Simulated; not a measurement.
# B2O3 (Cmc2_1): the gap up the ladder of methods

What gap does each level of theory give for B2O3 (Cmc2_1), and in what time?

Method: density functionals, hybrids and G0W0, plane waves, PAW.

**1. The starting structure**

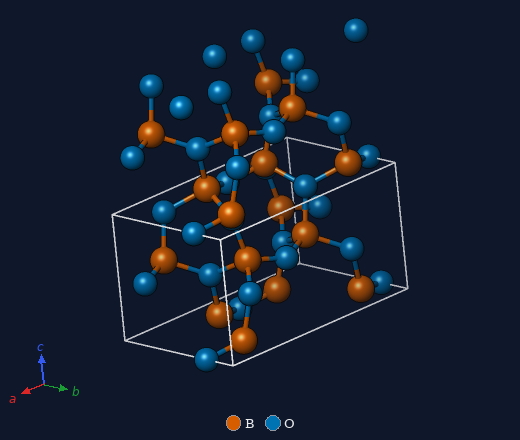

The starting structure, seen slightly off an axis (boron orange, oxygen blue). 1×1×2 cells are drawn. This picture shows the conventional cell, with its axes. Bonds to atoms that aren't drawn are left out. Some periodic images of atoms are drawn too.

Coordinates:

```cif
data_structure
_symmetry_space_group_name_H-M 'Cmc2_1'
_symmetry_Int_Tables_number 36
_cell_length_a 7.8173
_cell_length_b 4.6184
_cell_length_c 4.1334
_cell_angle_alpha 90.000
_cell_angle_beta 90.000
_cell_angle_gamma 90.000
_cell_volume 149.23
loop_
_atom_site_label
_atom_site_type_symbol
_atom_site_symmetry_multiplicity
_atom_site_Wyckoff_symbol
_atom_site_fract_x
_atom_site_fract_y
_atom_site_fract_z
_atom_site_occupancy
B1 B 8 b 0.16500 0.15944 0.56779 1
O1 O 4 a 0.50000 0.74512 0.50019 1
O2 O 8 b 0.79082 0.86970 0.41841 1
```

The cell and positions are those that the Materials Project relaxed with its own functionals (PBE, PBE+U or r2SCAN), kept fixed. At the settings of the band run the largest force is still 0.20 eV/Å.

The logs state that the PAW files were generated under PBE.

**2. LDA on the 6×6×6 mesh**

Levels along a band path and on the mesh show where this functional puts the band edges.

This step: DFT, LDA, plane waves, PAW; PAW set soft_1.

File input.yaml:

```yaml
crystal:
  lattice:
    - [3.9086529575, -2.3092248122, 0.0]
    - [3.9086529575, 2.3092248122, 0.0]
    - [0.0, 0.0, 4.1334285]
  atoms:
    - { symbol: B, position: [0.32444873, 0.00555993, 0.43220547] }
    - { symbol: B, position: [0.67555127, 0.99444007, 0.93220547] }
    - { symbol: B, position: [0.00555993, 0.32444873, 0.93220547] }
    - { symbol: B, position: [0.99444007, 0.67555127, 0.43220547] }
    - { symbol: O, position: [0.24511893, 0.75488107, 0.49981437] }
    - { symbol: O, position: [0.75488107, 0.24511893, 0.99981437] }
    - { symbol: O, position: [0.66052302, 0.92112219, 0.58158635] }
    - { symbol: O, position: [0.33947698, 0.07887781, 0.08158635] }
    - { symbol: O, position: [0.92112219, 0.66052302, 0.08158635] }
    - { symbol: O, position: [0.07887781, 0.33947698, 0.58158635] }
kpoints:
  mp_grid: { grid: [6, 6, 6] }
  band_path:
    path:
      - [[0.0, 0.0, 0.0], [0.5, 0.5, 0.0], [0.6627394, 0.3372606, 0.0]]
      - [[0.3372606, -0.3372606, 0.0], [0.0, 0.0, 0.0], [0.0, 0.0, -0.5], [0.3372606, -0.3372606, -0.5]]
      - [[0.6627394, 0.3372606, -0.5], [0.5, 0.5, -0.5], [0.5, 0.5, 0.0]]
      - [[0.0, 0.0, 0.0], [0.5, 0.0, 0.0], [0.5, 0.0, -0.5], [0.0, 0.0, -0.5], [0.5, 0.5, -0.5]]
    npoints: 10
hamiltonian:
  xc: lda
  pseudopotentials: { kind: paw, paw: { folder: soft_1 }, xc_functional: pbe }
scf:
  occupations: { method: fermi_dirac, width: 0.02 }
  n_extra_bands: 7
output:
  eigenvalues: true
  forces: true
  stress: true
  write_density: true
  write_potential: true
  elf: true
  volumetric_format: npy
```

On the command line:

```
$ dft run input.yaml --threads 3 --pin off --max-ram 92160MiB --backend cuda --events-out ev --progress --plain --runs-dir out --devices 1 --max-vram 13GiB
```

Numbers of over 12 decimals in the logs are rounded to 6 here.

Output:

```text
scf.n_extra_bands = 7 over 24 filled bands (N_el = 48.0): the run solves 31 bands
GPUs: using 1 of 1 available (devices: 1).
Engine: dft, x86_64-unknown-linux-gnu
Pseudopotentials: kind: paw
Pseudopotential: B, paw, valence charge 3, recommended cutoff 420 eV (normal), soft_1/B.paw
Pseudopotential: O, paw, valence charge 6, recommended cutoff 420 eV (normal), soft_1/O.paw
Functional definition: SPW92
  exchange = slater_x
  correlation = pw_c
device memory: the entry about to start is reckoned to put 2.3 GiB on a device that reports 34.1 GiB free (of which the cap on the GPU budget leaves the run 13.0 GiB)
GPU FFT provider: cuFFT
GPU libraries: cuBLAS 13.8.2, cuFFT 12.4.0, cuSOLVER 12.3.4
Crystal: 10 atoms, lattice volume = 74.616 Å³
Basis set: ecut = 420 eV, 1459 PW (Γ)
Bands: 31, of which v1, the nominal top of the filled ones, is band 24 counted from 1 (23 counted from 0)
Symmetry: 4 space group operations
Space group: Cmc21 (ITA 36), of the structure as read, at distance tolerance 4.2e-5 Å
k-points: 52 of 216 (time reversal used)
Non-local potential: B, projectors of the file, l = 0: 2, l = 1: 2, l = 2: 1
Non-local potential: O, projectors of the file, l = 0: 2, l = 1: 2, l = 2: 1
PAW form: soft (Blöchl's): semilocal exchange-correlation on the pseudo side does not see the compensation charge
PAW frozen core: B, regenerated for the run's functional, and the local potential with it (the file was generated under x = pbe(κ = 0.804, μ = 0.219515), c = pbe(β = 0.066725))
PAW frozen core: O, regenerated for the run's functional, and the local potential with it (the file was generated under x = pbe(κ = 0.804, μ = 0.219515), c = pbe(β = 0.066725))
PAW one-centre angular grid: B, 110 points (default); XC on 64 Gauss nodes
PAW one-centre angular grid: O, 110 points (default); XC on 64 Gauss nodes
Initial density: superposition of atomic densities (chi_scale 0.1, normalization cell, long waves kept (reshape's long-wave potential 0.03 eV rms))
Initial wavefunctions: pseudopotential atomic-orbital guess
GPU buffer pool allocated for 30720 grid points (all kernels)
GPU transforms: local potential and band sums: pruned to the plane-wave sphere, on 32×32×27
Functional: x = slater, c = lda
SCF iter   1: F=—  HF=-3943.492542 eV  |F-HF|=—  |Δ(HF+E_count)|=         —  Δρ=1.30e-1  dr2=9.49e0  ethr=3.10e-3  ⟨swp⟩=6.5  Hψ=7464  notcnv=0
preconditioner: auto → Resta (q_TF=auto, 2.535 Å⁻¹)  ε∞=3.4  [insulator: Δε(μ)=9.662 eV  Ē_g=19.284 eV  σ=0.020 eV  W_gap=1.00  n_scr=20 (ndim 8)  ℏωp=29.8 eV  f_vac=0.007  D(μ)=0.00/eV (n_scr^D=0)  ε∞_Penn≈3.4]
SCF iter   2: F=—  HF=-3940.856959 eV  |F-HF|=—  |Δ(HF+E_count)|=    2.64e0  Δρ=4.77e-2  dr2=9.26e-1  ethr=3.10e-3  ⟨swp⟩=3.0  Hψ=3706  notcnv=0  defer=104
SCF iter   3: F=—  HF=-3940.616485 eV  |F-HF|=—  |Δ(HF+E_count)|=   2.40e-1  Δρ=2.05e-2  dr2=2.03e-1  ethr=1.93e-3  ⟨swp⟩=2.0  Hψ=2285  notcnv=0  defer=104
SCF iter   4: F=—  HF=-3940.558970 eV  |F-HF|=—  |Δ(HF+E_count)|=   5.75e-2  Δρ=2.58e-3  dr2=2.30e-3  ethr=4.24e-4  ⟨swp⟩=3.1  Hψ=2819  notcnv=0  defer=104
SCF iter   5: F=—  HF=-3940.559710 eV  |F-HF|=—  |Δ(HF+E_count)|=   7.40e-4  Δρ=1.22e-3  dr2=6.49e-4  ethr=4.79e-6  ⟨swp⟩=2.0  Hψ=3174  notcnv=0  defer=104
SCF iter   6: F=—  HF=-3940.559696 eV  |F-HF|=—  |Δ(HF+E_count)|=   1.43e-5  Δρ=2.05e-4  dr2=2.29e-5  ethr=1.35e-6  ⟨swp⟩=2.0  Hψ=2468  notcnv=0  defer=104
SCF iter   7: F=—  HF=-3940.559864 eV  |F-HF|=—  |Δ(HF+E_count)|=   1.68e-4  Δρ=3.44e-5  dr2=8.86e-7  ethr=4.77e-8  ⟨swp⟩=2.0  Hψ=2487  notcnv=0  defer=104
SCF iter   8: F=-3940.559864 eV  HF=-3940.559864 eV  |F-HF|=3.95e-9  |Δ(HF+E_count)|=   2.71e-7  Δρ=7.04e-6  dr2=4.02e-8  ethr=2.08e-10  ⟨swp⟩=17.0  Hψ=13475  notcnv=0
SCF 1 converged in 8 iterations: F = -3940.559864 eV  dr2 = 4.02e-8
[...]
device memory: the entry about to start is reckoned to put 1.3 GiB on a device that reports 31.8 GiB free (of which the cap on the GPU budget leaves the run 13.0 GiB)
NSCF: frozen V_eff on 114 k-points
SCF converged after 8 iterations
Free energy (F): -3940.559864 eV
Harris-Foulkes:  -3940.559864 eV  (|F-HF|=3.95e-9)
Internal energy: -3940.559864 eV  (E = F + TS)
E sigma→0 (E₀):  -3940.559864 eV
Fermi energy:    9.790505 eV
--- Per-component energies (eV) ---
  E_band       = -121.887156
  E_kinetic    = 1219.435496
  E_local      = -2405.196964  (includes V_loc(G=0)·N_el)
  E_nonlocal   = 363.162585
  E_hartree    = 841.541091
  E_xc         = -550.738703
  E_vxc        = -694.503131  (∫ρ·V_xc dr)
  E_paw        = -1206.389527  (= ΣΔE_a)
  E_vpaw       = -287.873156  (= ΣTr[D̂ρ^β])
  E_aug_tail   = 0.005058  (compensation charges beyond the density's cutoff)
  E_ewald      = -2203.143767
  E_core_change = 0.764866  (= ΣΔE_core)
  E_smearing   = -0.000000  (= −TS)
  E_closure    = 0.000000  (closes the sum)
  Σ components = -3940.559864   (vs F -3940.559864, Δ=0.00e0)
--- Forces (eV/Å), atoms counted from 1 ---
  atom   1  B      0.03115449     0.02291073     0.03064192
  atom   2  B     -0.03115449    -0.02291073     0.03064192
  atom   3  B      0.03115449    -0.02291073     0.03064192
  atom   4  B     -0.03115449     0.02291073     0.03064192
  atom   5  O      0.00000000     0.16901633    -0.09870998
  atom   6  O      0.00000000    -0.16901633    -0.09870998
  atom   7  O     -0.06654804    -0.05708956     0.01870923
  atom   8  O      0.06654804     0.05708956     0.01870923
  atom   9  O     -0.06654804     0.05708956     0.01870923
  atom  10  O      0.06654804    -0.05708956     0.01870923
  max |Σ_I F_I| component: 1.54e-5 eV/Å
--- Stress (GPa, compression-positive) ---
       -6.233597       0.000000      -0.000000
        0.000000      -6.224022       0.000000
       -0.000000       0.000000      -6.507766
  P = ⅓ Tr σ = -6.3218 GPa (-63.218 kbar)
--- Band table (eV; the first three rows and the last of 52) ---
  k-point 0: bands = [... 20 lower, 4.1366, 4.9244, 5.2559, 5.2843, 13.9641, 14.5255, 15.0457, 15.8887, ... 3 higher]
  k-point 1: bands = [... 20 lower, 4.4982, 4.5963, 5.2743, 5.3707, 14.4204, 14.7654, 15.2256, 15.7335, ... 3 higher]
  k-point 2: bands = [... 20 lower, 4.5565, 4.8273, 5.3336, 5.5375, 14.8512, 14.8831, 15.3682, 15.4247, ... 3 higher]
  k-point 51: bands = [... 20 lower, 4.2808, 4.2808, 5.0317, 5.0317, 14.7992, 14.7992, 15.0182, 15.0182, ... 3 higher]
```

Elapsed: 12 s, on 1 × NVIDIA H100 80GB HBM3 (shared by 6 runs) with 3 threads of AMD EPYC 7R13 (Zen 3), shared host; peak memory 0.88 GiB; 11 s of CPU time.

This step gave:

| Quantity | Value |
| --- | --- |
| pressure | -6.322 GPa |
| filled bands | 24 |
| gap | 8.388 eV |
| valence top at | k = (0.167, -0.167, 0.333) |
| conduction bottom at | Γ |
| least direct gap | 8.680 eV |

Over mesh and path the gap is 8.388 eV, from k = (0.167, -0.167, 0.333) to k = Γ. The least direct gap found is 8.680 eV, at k = Γ. The pressure in this cell is -6 GPa; the cell is kept.

**3. r2SCAN on the 6×6×6 mesh**

r2SCAN is a meta-GGA: it depends on the kinetic-energy density as well as on the density and its gradient.

This step: DFT, r2SCAN, plane waves, PAW; PAW set soft_1.

File input.yaml:

```yaml
crystal:
  lattice:
    - [3.9086529575, -2.3092248122, 0.0]
    - [3.9086529575, 2.3092248122, 0.0]
    - [0.0, 0.0, 4.1334285]
  atoms:
    - { symbol: B, position: [0.32444873, 0.00555993, 0.43220547] }
    - { symbol: B, position: [0.67555127, 0.99444007, 0.93220547] }
    - { symbol: B, position: [0.00555993, 0.32444873, 0.93220547] }
    - { symbol: B, position: [0.99444007, 0.67555127, 0.43220547] }
    - { symbol: O, position: [0.24511893, 0.75488107, 0.49981437] }
    - { symbol: O, position: [0.75488107, 0.24511893, 0.99981437] }
    - { symbol: O, position: [0.66052302, 0.92112219, 0.58158635] }
    - { symbol: O, position: [0.33947698, 0.07887781, 0.08158635] }
    - { symbol: O, position: [0.92112219, 0.66052302, 0.08158635] }
    - { symbol: O, position: [0.07887781, 0.33947698, 0.58158635] }
kpoints:
  mp_grid: { grid: [6, 6, 6] }
  band_path:
    path:
      - [0.0, 0.0, 0.0]
      - [0.5, 0.5, 0.0]
      - [0.6627394, 0.3372606, 0.0]
      - [0.3372606, -0.3372606, 0.0]
      - [0.0, 0.0, -0.5]
      - [0.3372606, -0.3372606, -0.5]
      - [0.6627394, 0.3372606, -0.5]
      - [0.5, 0.5, -0.5]
      - [0.1666666667, -0.1666666667, 0.3333333333]
    npoints: 1
hamiltonian:
  xc: r2scan
  pseudopotentials: { kind: paw, paw: { folder: soft_1 } }
scf:
  occupations: { method: fixed }
  n_extra_bands: 7
output:
  eigenvalues: true
  forces: true
  stress: true
```

Output:

```text
[...]
GPUs: using 1 of 1 available (devices: 1).
[...]
GPU FFT provider: cuFFT
GPU libraries: cuBLAS 13.8.2, cuFFT 12.4.0, cuSOLVER 12.3.4
Crystal: 10 atoms, lattice volume = 74.616 Å³
Basis set: ecut = 500 eV, 1913 PW (Γ), exchange–correlation on 144×144×128 points (64 copies of the dense FFT grid, shifted against one another)
Bands: 31, of which v1, the nominal top of the filled ones, is band 24 counted from 1 (23 counted from 0)
Symmetry: 4 space group operations
[...]
k-points: 52 of 216 (time reversal used)
[...]
GPU buffer pool allocated for 41472 grid points (all kernels)
[...]
SCF iter   1: F=—  HF=-4048.983954 eV  |F-HF|=—  |Δ(HF+E_count)|=         —  Δρ=1.38e-1  dr2=1.09e1  dr2_τ=1.90e0  ethr=3.10e-3  ⟨swp⟩=4.0  Hψ=6346  notcnv=0  defer=218
[...]
atom   5  O      0.00000000     0.01137948    -0.02675949
  atom   6  O     -0.00000000    -0.01137948    -0.02675949
  atom   7  O     -0.00455436     0.00094979     0.01671863
  atom   8  O      0.00455436    -0.00094979     0.01671863
  atom   9  O     -0.00455436    -0.00094979     0.01671863
  atom  10  O      0.00455436     0.00094979     0.01671863
  max |Σ_I F_I| component: 6.74e-5 eV/Å
--- Stress (GPa, compression-positive) ---
       -1.123445       0.000000      -0.000000
        0.000000      -0.524206       0.000000
       -0.000000       0.000000      -0.657688
  P = ⅓ Tr σ = -0.7684 GPa (-7.684 kbar)
--- Band table (eV; the first three rows and the last of 52) ---
  k-point 0: bands = [... 20 lower, 4.0049, 4.7995, 5.1125, 5.1575, 14.7982, 15.6040, 16.1373, 16.8857, ... 3 higher]
  k-point 1: bands = [... 20 lower, 4.3570, 4.4941, 5.1437, 5.2168, 15.2742, 15.8415, 16.3082, 16.8328, ... 3 higher]
  k-point 2: bands = [... 20 lower, 4.4474, 4.6976, 5.1886, 5.3826, 15.8542, 15.8918, 16.3248, 16.4328, ... 3 higher]
  k-point 51: bands = [... 20 lower, 4.1095, 4.1095, 4.8913, 4.8913, 15.8661, 15.8661, 15.9988, 15.9988, ... 3 higher]
[key lines of the parts left out:]
SCF converged after 8 iterations
Free energy (F): -4047.478807 eV
Fermi energy:    5.428130 eV
```

Wall time 9.2 s (1 × NVIDIA H100 80GB HBM3 (shared by 6 runs) with 3 threads); peak memory 1 GiB.

This step gave:

- pressure: -0.7684 GPa
- gap: 9.370 eV
- valence top at: k = (0.167, -0.167, 0.333)
- conduction bottom at: Γ
- least direct gap: 9.641 eV

Over mesh and listed points the gap is 9.370 eV, from k = (0.167, -0.167, 0.333) to k = Γ. The least direct gap found is 9.641 eV, at k = Γ. r2SCAN against LDA: 9.370 − 8.388 = +0.982 eV. The runs also differ in plane-wave cutoff (420 eV and 500 eV), so how much of this comes from the functional alone is not known.

**4. HSE06 on the 6×6×6 mesh**

HSE06 mixes in a quarter of exact exchange at short range.

This step: DFT, HSE06, plane waves, PAW; PAW set soft_1.

input.yaml, as its differences from that of step 3:

```diff
@@ -31,3 +31,3 @@
 hamiltonian:
-  xc: r2scan
+  xc: hse06
   pseudopotentials: { kind: paw, paw: { folder: soft_1 } }
@@ -38,3 +38 @@
   eigenvalues: true
-  forces: true
-  stress: true
```

Output:

```text
[...]
GPUs: using 1 of 1 available (devices: 1).
[...]
davidson cushion auto → on  (no smearing: the cushion is to keep the highest requested band from converging to the state above it; pin scf.eigensolver.cushion to override)
[...]
GPU FFT provider: cuFFT
GPU libraries: cuBLAS 13.8.2, cuFFT 12.4.0, cuSOLVER 12.3.4
Crystal: 10 atoms, lattice volume = 74.616 Å³
Basis set: ecut = 420 eV, 1459 PW (Γ)
[...]
Fermi energy:    4.492146 eV
[...]
--- Band table (eV; the first three rows and the last of 52) ---
  k-point 0: bands = [... 20 lower, 3.0639, 3.8913, 4.1711, 4.2653, 15.1356, 15.8387, 16.3645, 17.1885, ... 3 higher]
  k-point 1: bands = [... 20 lower, 3.3892, 3.5831, 4.2428, 4.2596, 15.6156, 16.0840, 16.5538, 17.1126, ... 3 higher]
  k-point 2: bands = [... 20 lower, 3.5305, 3.7740, 4.2498, 4.4272, 16.1155, 16.1522, 16.6781, 16.6970, ... 3 higher]
  k-point 51: bands = [... 20 lower, 3.1027, 3.1027, 3.9523, 3.9523, 16.1112, 16.1112, 16.2610, 16.2610, ... 3 higher]
[key lines of the parts left out:]
Free energy (F): -4036.860866 eV
```

Elapsed: 58 s, on 1 × NVIDIA H100 80GB HBM3 (shared by 6 runs) with 3 threads; peak memory 1.8 GiB; 1.7 min of CPU time.

Numbers from this step:

```
gap                     : 10.64 eV
valence top at          : k = (0.167, -0.167, 0.333)
conduction bottom at    : Γ
least direct gap        : 10.87 eV
exact-exchange fraction : 0.25
```

Over mesh and listed points the gap is 10.643 eV, from k = (0.167, -0.167, 0.333) to k = Γ. The least direct gap found is 10.870 eV, at k = Γ. HSE06 against LDA: 10.643 − 8.388 = +2.255 eV, with the same mesh, files and cutoff, and both edges at the same k points.

**5. PBE0 on the 6×6×6 mesh**

PBE0 mixes in a quarter of exact exchange at all distances.

This step: DFT, PBE0, plane waves, PAW; PAW set soft_1.

input.yaml, as its differences from that of step 4:

```diff
@@ -31,3 +31,3 @@
 hamiltonian:
-  xc: hse06
+  xc: pbe0
   pseudopotentials: { kind: paw, paw: { folder: soft_1 } }
```

Output:

```text
[...]
GPUs: using 1 of 1 available (devices: 1).
[...]
GPU FFT provider: cuFFT
GPU libraries: cuBLAS 13.8.2, cuFFT 12.4.0, cuSOLVER 12.3.4
Crystal: 10 atoms, lattice volume = 74.616 Å³
Basis set: ecut = 420 eV, 1459 PW (Γ)
Bands: 31, of which v1, the nominal top of the filled ones, is band 24 counted from 1 (23 counted from 0)
Symmetry: 4 space group operations
[...]
k-points: 52 of 216 (time reversal used)
[...]
Fermi energy:    4.087167 eV
[...]
--- Band table (eV; the first three rows and the last of 52) ---
  k-point 0: bands = [... 20 lower, 2.6574, 3.4858, 3.7644, 3.8616, 15.4937, 16.2239, 16.7467, 17.5823, ... 3 higher]
  k-point 1: bands = [... 20 lower, 2.9801, 3.1743, 3.8383, 3.8521, 15.9766, 16.4694, 16.9404, 17.5056, ... 3 higher]
  k-point 2: bands = [... 20 lower, 3.1220, 3.3685, 3.8430, 4.0209, 16.5068, 16.5444, 17.0463, 17.0835, ... 3 higher]
  k-point 51: bands = [... 20 lower, 2.6954, 2.6954, 3.5449, 3.5449, 16.4995, 16.4995, 16.6514, 16.6514, ... 3 higher]
[key lines of the parts left out:]
Free energy (F): -4037.562731 eV
```

Run time: 69 s. Hardware: 1 × NVIDIA H100 80GB HBM3 (shared by 6 runs) with 3 threads; peak memory 1.7 GiB.

This step gave:

```
gap                     : 11.41 eV
valence top at          : k = (0.167, -0.167, 0.333)
conduction bottom at    : Γ
least direct gap        : 11.63 eV
exact-exchange fraction : 0.25
```

Over mesh and listed points the gap is 11.407 eV, from k = (0.167, -0.167, 0.333) to k = Γ. The least direct gap found is 11.632 eV, at k = Γ. PBE0 against HSE06: 11.407 − 10.643 = +0.764 eV, with the same mesh, files and cutoff, and both edges at the same k points.

(Continued in part 2 of 2.)

[Paths, hosts, dates, memory and timing lines, banners, echoed tables and standing remarks are left out of the program output.]

[Logs are printed without paths, hosts, clocks, repeated set-up lines and the standing remarks that a program may print on its own settings, such as how far it seeks lower states.]

[Runs of the session that timed out or met a known fault of the program may be left out.]

[Cells called generated may have been cut or substituted from an entry of the Crystallography Open Database or the Materials Project.]

[Hosts, paths, dates, database ids (printed as entryN), source tags and the programs' standing remarks are cut or masked in the printed files.]

[Where an RPA ε∞ is given, it is that of the G0W0 mesh and is not shown converged in it. Names of k-points follow the symmetry that the program found, which can be lower than the space group named. Band edges on a path are those of the sampled points; other points can move an edge, and change direct to indirect where valleys lie close.]

[Hybrid gaps are those of their k-mesh and are not shown converged in it.]
